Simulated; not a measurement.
## Run report: AlGa3N4, band-structure calculation

- system: AlGa3N4 (8 atoms in the cell)
- method: DFT PBE, scalar-relativistic, plane waves, PAW, no spin polarisation

The structure was made by a generator, so it may or may not be a known phase. Figures and captions count atoms from 1; the log counts them from 0 in places.

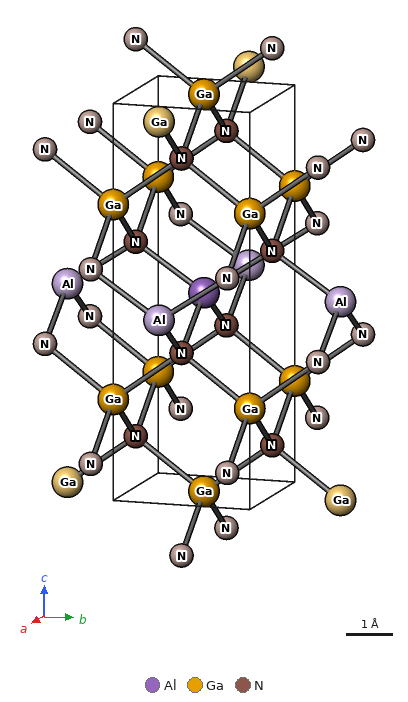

Fig. 1: The structure (ball-and-stick view of the cell of the calculation, seen slightly off an axis; neighbours outside the cell are drawn fainter). An atom can appear more than once, as a periodic image.

The input:
```yaml
crystal:
  lattice:
    - [3.1929258829, 0.0, 0.0]
    - [0.0, 3.1929258829, 0.0]
    - [0.0, 0.0, 9.0066911761]
  atoms:
    - { symbol: Al, position: [0.5, 0.5, 0.5] }
    - { symbol: Ga, position: [0.0, 0.0, 0.7454523645] }
    - { symbol: Ga, position: [0.0, 0.0, 0.2545476355] }
    - { symbol: Ga, position: [0.5, 0.5, 0.0] }
    - { symbol: "N", position: [0.5, 0.0, 0.6169846189] }
    - { symbol: "N", position: [0.0, 0.5, 0.3830153811] }
    - { symbol: "N", position: [0.5, 0.0, 0.1271291123] }
    - { symbol: "N", position: [0.0, 0.5, 0.8728708877] }
basis:
  ecutwfc: 420
kpoints:
  mp_grid: { grid: [8, 8, 4] }
  band_path:
    path:
      - [[0.0, 0.0, 0.0], [0.0, 0.5, 0.0], [0.5, 0.5, 0.0], [0.0, 0.0, 0.0], [0.0, 0.0, 0.5], [0.0, 0.5, 0.5], [0.5, 0.5, 0.5], [0.0, 0.0, 0.5]]
      - [[0.0, 0.5, 0.0], [0.0, 0.5, 0.5]]
      - [[0.5, 0.5, 0.0], [0.5, 0.5, 0.5]]
    npoints: 14
hamiltonian:
  xc: pbe
scf:
  occupations: { method: gaussian, width: 0.02 }
  n_extra_bands: 20
output:
  forces: true
  stress: true
  eigenvalues: true
  populations: true
  dos: { projected: true, de: 0.02, nscf_kmesh: { grid: [12, 12, 6] } }
  bader: true
  write_density: true
  write_potential: true
  elf: true
  volumetric_format: npy
```

Hardware: 1 thread of Arm Neoverse V1, 24 GiB of memory available, shared host.

Launch command:
```bash
dft run input.yaml --threads 1 --pin off --max-ram 2560MiB --backend cpu --events-out ev --progress --plain --runs-dir out
```

Output:
```
scf.n_extra_bands = 20 over 31 filled bands (N_el = 62.0): the run solves 51 bands
Engine: dft, aarch64-unknown-linux-gnu
Pseudopotentials: kind: paw
Pseudopotential: Al, paw, valence charge 3, recommended cutoff 420 eV (normal), Al.paw
Pseudopotential: Ga, paw, valence charge 13, recommended cutoff 420 eV (normal), Ga.paw
Pseudopotential: N, paw, valence charge 5, recommended cutoff 420 eV (normal), N.paw
Functional definition: PBE
  parameter kappa = 0.804
  parameter beta = 0.06672455060314922
  exchange = pbe_x(kappa = kappa, mu = beta*pi^2/3)
  correlation = pbe_c(beta = beta)
Crystal: 8 atoms, lattice volume = 91.821 Å³
Basis set: ecut = 420 eV, 1815 PW (Γ), exchange–correlation on 48×48×128 points (8 copies of the dense FFT grid, shifted against one another)
Bands: 51, of which v1, the nominal top of the filled ones, is band 31 counted from 1 (30 counted from 0)
Symmetry: 8 space group operations
Space group: P-4m2 (ITA 115), of the structure as read, at distance tolerance 4.5e-5 Å
k-points: 45 of 256 (time reversal used)
Non-local potential: Al, projectors of the file, l = 0: 2, l = 1: 2, l = 2: 1
Non-local potential: Ga, projectors of the file, l = 0: 2, l = 1: 2, l = 2: 3, l = 3: 1
Non-local potential: N, projectors of the file, l = 0: 2, l = 1: 2, l = 2: 1
PAW form: soft (Blöchl's): semilocal exchange-correlation on the pseudo side does not see the compensation charge
PAW one-centre angular grid: Al, 110 points (default); XC on 64 Gauss nodes
PAW one-centre angular grid: Ga, 590 points (default); XC on 64 Gauss nodes
PAW one-centre angular grid: N, 110 points (default); XC on 64 Gauss nodes
Initial density: superposition of atomic densities (neutral atoms: chi_scale 0, normalization atom), corrected by the library's trained network
Initial wavefunctions: pseudopotential atomic-orbital guess
Functional: x = pbe(κ = 0.804, μ = 0.2195149727645171), c = pbe(β = 0.06672455060314922)
SCF iter   1: F=—  HF=-13427.916087 eV  |F-HF|=—  |Δ(HF+E_count)|=         —  Δρ=9.89e-4  dr2=2.16e-3  ethr=1.77e-3  ⟨swp⟩=5.8  Hψ=9595  notcnv=0  defer=88
preconditioner: auto → Resta (q_TF=auto, 2.555 Å⁻¹)  ε∞=3.5  [insulator: Δε(μ)=2.047 eV  Ē_g=19.396 eV  σ=0.020 eV  W_gap=1.00  n_scr=26 (ndim 8)  ℏωp=30.5 eV  f_vac=0.000  D(μ)=0.00/eV (n_scr^D=0)  ε∞_Penn≈3.5]
SCF iter   2: F=—  HF=-13427.916649 eV  |F-HF|=—  |Δ(HF+E_count)|=   5.62e-4  Δρ=6.10e-4  dr2=8.72e-4  ethr=3.49e-6  ⟨swp⟩=2.0  Hψ=3608  notcnv=0  defer=378
SCF iter   3: F=—  HF=-13427.916728 eV  |F-HF|=—  |Δ(HF+E_count)|=   7.90e-5  Δρ=2.94e-4  dr2=9.26e-5  ethr=1.41e-6  ⟨swp⟩=2.0  Hψ=2894  notcnv=0  defer=378
SCF iter   4: F=—  HF=-13427.916664 eV  |F-HF|=—  |Δ(HF+E_count)|=   6.39e-5  Δρ=9.45e-5  dr2=9.30e-6  ethr=1.49e-7  ⟨swp⟩=2.0  Hψ=3001  notcnv=0  defer=378
SCF iter   5: F=—  HF=-13427.916728 eV  |F-HF|=—  |Δ(HF+E_count)|=   6.45e-5  Δρ=2.31e-5  dr2=3.30e-7  ethr=1.50e-8  ⟨swp⟩=2.1  Hψ=2050  notcnv=0  defer=378
SCF iter   6: F=-13427.916729 eV  HF=-13427.916729 eV  |F-HF|=1.52e-8  |Δ(HF+E_count)|=   4.12e-7  Δρ=6.17e-6  dr2=2.51e-8  ethr=1.61e-10  ⟨swp⟩=13.0  Hψ=15772  notcnv=0
SCF 1 converged in 6 iterations: F = -13427.916729 eV  dr2 = 2.51e-8
  greatest PAW one-centre occupation: 0.995 electrons in one spin orbital (limit 2), on the Ga atom at site 2 (counted from 0), in its partial waves of l = 2
NSCF: frozen V_eff on 129 k-points
NSCF: frozen V_eff on 112 k-points
SCF converged after 6 iterations
Free energy (F): -13427.916729 eV
Harris-Foulkes:  -13427.916729 eV  (|F-HF|=1.52e-8)
Internal energy: -13427.916729 eV  (E = F + TS)
E sigma→0 (E₀):  -13427.916729 eV
Fermi energy:    9.727678 eV
--- Per-component energies (eV) ---
  E_band       = -33.550188
  E_kinetic    = 896.446556
  E_local      = -6936.786379  (includes V_loc(G=0)·N_el)
  E_nonlocal   = 1477.972228
  E_hartree    = 3186.292845
  E_xc         = -486.779129
  E_vxc        = -508.454489  (∫ρ·V_xc dr)
  E_paw        = -6955.944514  (= ΣΔE_a)
  E_vpaw       = -1335.319891  (= ΣTr[D̂ρ^β])
  E_aug_tail   = 0.000329  (compensation charges beyond the density's cutoff)
  E_ewald      = -4609.118665
  E_smearing   = -0.000000  (= −TS)
  E_closure    = -0.000000  (closes the sum)
  Σ components = -13427.916729   (vs F -13427.916729, Δ=0.00e0)
--- Forces (eV/Å), atoms counted from 1 ---
  atom   1  Al    -0.00000000     0.00000000     0.00000000
  atom   2  Ga    -0.00000000     0.00000000     0.00375185
  atom   3  Ga    -0.00000000     0.00000000    -0.00375185
  atom   4  Ga    -0.00000000     0.00000000     0.00000000
  atom   5  N      0.00000000     0.00000000    -0.00122403
  atom   6  N      0.00000000     0.00000000     0.00122403
  atom   7  N      0.00000000     0.00000000     0.00011301
  atom   8  N      0.00000000     0.00000000    -0.00011301
  max |Σ_I F_I| component: 3.04e-18 eV/Å
--- Stress (GPa, compression-positive) ---
        0.004120       0.000000      -0.000000
        0.000000       0.004120       0.000000
       -0.000000       0.000000       0.028503
  P = ⅓ Tr σ = 0.0122 GPa (0.122 kbar)
--- Band table (eV; the first three rows and the last of 45) ---
  k-point 0: bands = ["-6.8428", "-6.1776", "-6.1547", "-5.5330", "-4.5893", "-4.5893", "-4.5197", "-4.5195", "-4.5077", "-4.5077", "-4.3911", "-4.3911", "-4.3784", "-4.3472", "-4.3302", "-4.3161", "-4.2761", "-4.1316", "-2.8809", "2.9304", "5.0215", "5.7270", "6.2263", "6.2263", "7.1893", "7.1893", "7.4722", "7.4722", "8.6087", "8.7043", "8.7043", "10.7509", "12.1019", "13.5019", "13.5641", "15.5477", "16.1876", "16.9250", "19.2266", "19.2266", "19.3516", "20.0101", "20.1915", "20.6019", "20.6019", "20.9754", "21.2281", "21.2281", "22.8342", "22.8342", "26.1913"]
  k-point 1: bands = ["-6.7863", "-6.3825", "-6.0267", "-5.5277", "-4.5902", "-4.5902", "-4.5446", "-4.5192", "-4.5059", "-4.5059", "-4.4252", "-4.3920", "-4.3920", "-4.3565", "-4.3302", "-4.3162", "-4.2761", "-3.9145", "-3.0264", "3.1185", "4.4978", "6.2968", "6.2968", "6.3089", "6.8855", "6.8855", "7.8047", "7.8047", "8.1625", "8.6028", "8.6028", "11.2232", "12.2609", "13.0962", "13.3103", "15.6090", "16.1442", "17.3375", "19.0020", "19.3205", "19.3205", "19.7226", "20.2763", "20.2763", "20.6865", "21.3740", "21.5951", "21.5951", "22.6929", "22.6929", "25.1932"]
  k-point 2: bands = ["-6.6677", "-6.5646", "-5.9832", "-5.5226", "-4.5911", "-4.5911", "-4.5694", "-4.5187", "-4.5042", "-4.5042", "-4.4430", "-4.3928", "-4.3928", "-4.3571", "-4.3302", "-4.3162", "-4.2761", "-3.6486", "-3.2584", "3.4327", "4.0170", "6.4366", "6.4366", "6.6299", "6.6299", "6.9462", "7.5464", "8.0970", "8.0970", "8.4239", "8.4239", "11.8948", "12.3873", "12.7686", "12.7865", "15.6943", "16.0625", "18.1727", "18.2194", "19.4635", "19.4635", "19.7296", "19.9986", "19.9986", "20.6103", "21.9566", "21.9566", "22.4600", "22.4600", "23.0315", "23.0554"]
  k-point 44: bands = ["-5.9462", "-5.9462", "-5.4593", "-5.4593", "-4.5288", "-4.5201", "-4.5025", "-4.4195", "-4.4195", "-4.3591", "-4.3547", "-4.3441", "-4.3266", "-4.2912", "-4.2793", "-3.0240", "-3.0240", "-2.4875", "-2.4875", "2.8190", "3.0300", "3.0843", "3.8305", "5.5050", "5.6785", "5.6785", "5.7712", "5.8467", "5.8746", "5.8872", "5.8872", "13.0792", "13.0792", "13.3976", "13.3976", "15.7952", "16.0725", "16.1102", "18.1328", "19.8830", "20.2275", "20.4553", "20.6939", "20.6939", "20.7653", "21.5202", "21.5202", "23.0293", "23.0407", "23.0961", "23.5570"]
--- Löwdin populations: 8 sites ---
  site symbol       q [e]
     0     Al      1.9079
     1     Ga     12.2629
     2     Ga     12.2629
     3     Ga     12.2469
     4      N      5.8619
     5      N      5.8619
     6      N      5.7160
     7      N      5.7160
  spilling = 0.002637 (of n_electrons = 62.000000)
--- Bader charges: 8 sites ---
  site symbol  charge [e]  shift [e]
     0     Al      2.4213     0.0011
     1     Ga      1.5330     0.0110
     2     Ga      1.5330     0.0110
     3     Ga      1.5449     0.0110
     4      N     -1.9712     0.0050
     5      N     -1.9712     0.0050
     6      N     -1.5448     0.0110
     7      N     -1.5449     0.0110
  estimated error of the sums over rays = 4.6e-4 e
```

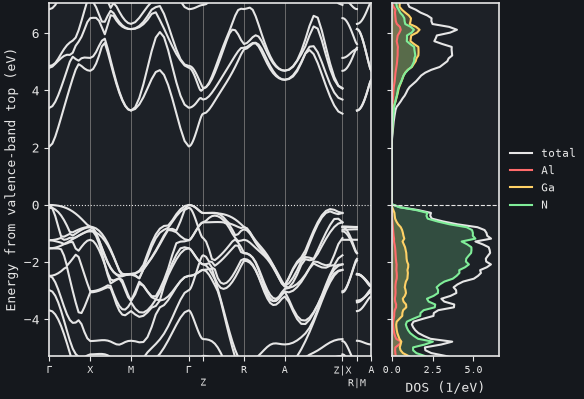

Fig. 2: Band structure along Γ–X–M–Γ–Z–R–A–Z|X–R|M–A and density of states (projected on Löwdin-orthogonalised atomic shells), with energies from the valence-band top. There is a gap of 2.05 eV on this path, direct, at Γ.

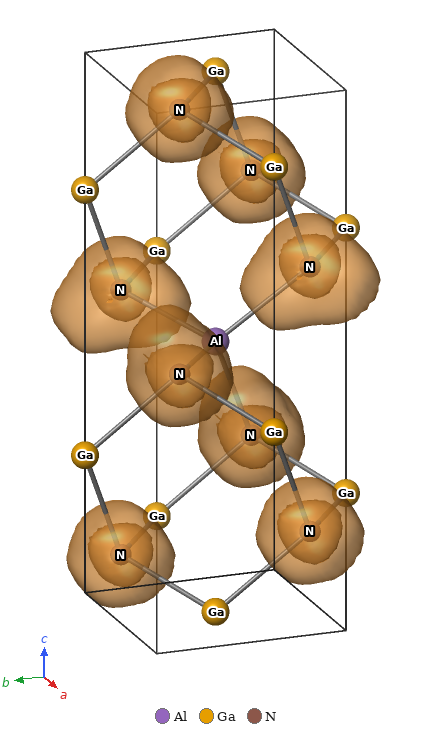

Fig. 3: Isosurface of the ELF at 0.75 (orange), seen at an oblique angle. Only the valence region is drawn (cores and ρ < 0.01 e/Å³ removed). Sticks mark near contacts. The outline is the cell set on symmetry axes. Profiles from the grid: Al–N (1.91 Å): the ELF peaks at about 0.90 between the atoms, which marks a shared but strongly polarised pair. Ga–N (1.96 Å): the ELF is about 0.45 at the midpoint. The fields are those of the smooth PAW valence density.

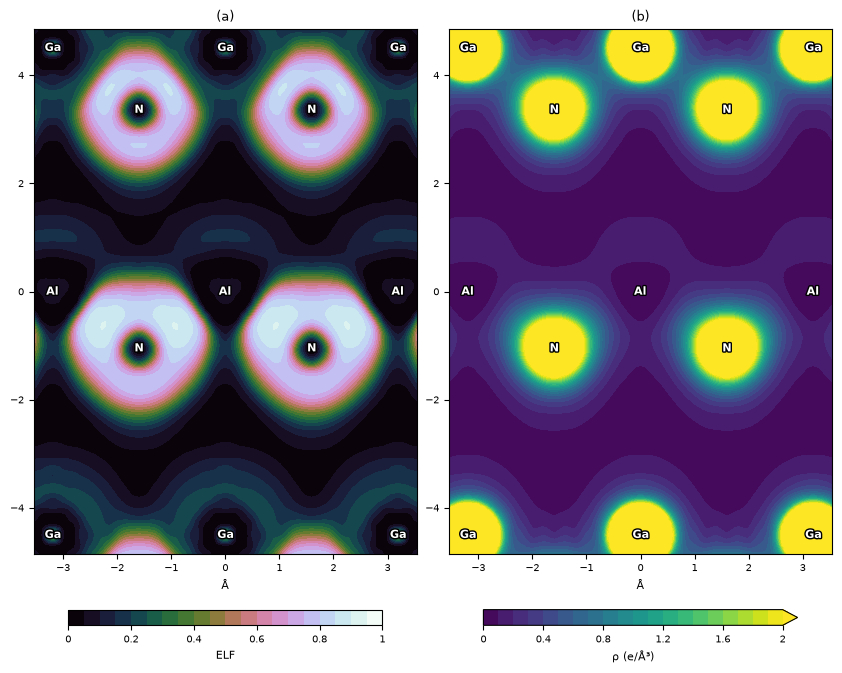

Fig. 4: (a) ELF; (b) valence charge density (pseudo) on the (010) plane of the conventional cell. Atoms in the plane: Al, Ga and N. Al–N (1.91 Å): ρ is about 0.67 e/Å³ halfway; the ELF peaks at about 0.90 between the atoms (a polar covalent bond). Ga–N (1.96 Å): the density is about 0.72 e/Å³ at the midpoint; the ELF is about 0.45 at the midpoint. Away from the nuclei the density in this plane falls to 0.03 e/Å³ at its lowest.

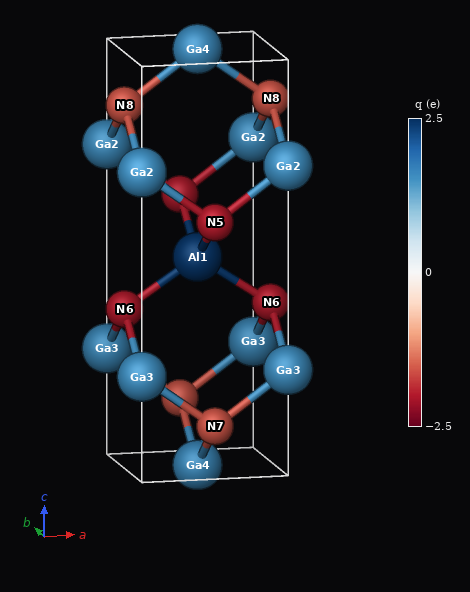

Fig. 5: Bader charges, as the colour of each atom (ball-and-stick view of the cell of the calculation, seen slightly off an axis; atoms are numbered from 1 in the order of the input). By element: Al +2.42, Ga +1.53 to +1.54 and N −1.97 to −1.54 e.

Key numbers:

```csv
quantity,value
outcome,converged
space group (tolerance 0.01 Å),P-4m2 (115)
electrons treated,62
free energy,−13427.9167 eV
Fermi energy,9.728 eV
gap on the k-point mesh,2.05 eV
gap on the band path,2.05 eV
pressure,0.01 GPa
largest force (length of the vector),0.004 eV/Å
wall time,3.2 min
peak memory,0.59 GiB
```
